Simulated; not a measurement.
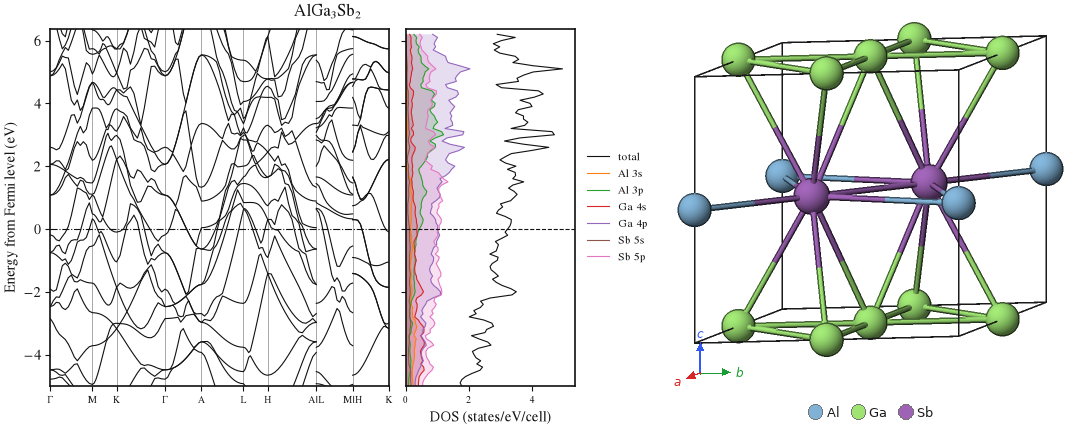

Band structure and density of states, beside the structure. Energies are counted from the Fermi level. The partial curves are projected on Löwdin-orthogonalised atomic shells.

This input was run:

```
crystal:
  lattice:
    - [5.5443347306, 0.0, 0.0]
    - [-2.7721673653, 4.8015347238, 0.0]
    - [0.0, 0.0, 5.5422124402]
  atoms:
    - { symbol: Al, position: [0.0, 0.0, 0.5] }
    - { symbol: Ga, position: [0.5, 0.5, 0.0] }
    - { symbol: Ga, position: [0.0, 0.5, 0.0] }
    - { symbol: Ga, position: [0.5, 0.0, 0.0] }
    - { symbol: Sb, position: [0.6666666667, 0.3333333333, 0.5] }
    - { symbol: Sb, position: [0.3333333333, 0.6666666667, 0.5] }
basis:
  ecutwfc: 420
kpoints:
  mp_grid: { grid: [12, 12, 8] }
  band_path:
    path:
      - [[0.0, 0.0, 0.0], [0.5, 0.0, 0.0], [0.33333333, 0.33333333, 0.0], [0.0, 0.0, 0.0], [0.0, 0.0, 0.5], [0.5, 0.0, 0.5], [0.33333333, 0.33333333, 0.5], [0.0, 0.0, 0.5]]
      - [[0.5, 0.0, 0.5], [0.5, 0.0, 0.0]]
      - [[0.33333333, 0.33333333, 0.5], [0.33333333, 0.33333333, 0.0]]
    npoints: 14
hamiltonian:
  xc: pbe
scf:
  occupations: { method: gaussian, width: 0.1 }
  n_extra_bands: 15
output:
  forces: true
  stress: true
  eigenvalues: true
  populations: true
  dos: { projected: true, de: 0.02, nscf_kmesh: { grid: [15, 15, 10] } }
  bader: true
  write_density: true
  write_potential: true
  elf: true
  volumetric_format: npy
```

Launched with:
```bash
dft run input.yaml --threads 1 --pin off --max-ram 2560MiB --backend cpu --events-out ev --progress --plain --runs-dir out
```

**Metal, semiconductor or insulator?**

A metal: 6 bands cross the Fermi level along this path.

**On which lines of the path do bands cross the Fermi level?**

Bands cross the Fermi level on every line of the path.

**What carries the states at the Fermi level?**

By projected weight, the states within 0.3 eV of the Fermi level are Sb 5p (35 %), Ga 4p (35 %) and Al 3p (15 %).

The structure is an invented one, so it need not be a known or stable phase.

Timing: the PBE single point behind this (6 atoms in its input) took 4.8 min of wall time on one thread of Intel Xeon at 2.5 GHz (Skylake/Cascade Lake), with a peak memory of 1 GiB. The host was shared with other jobs. The program was a development build.
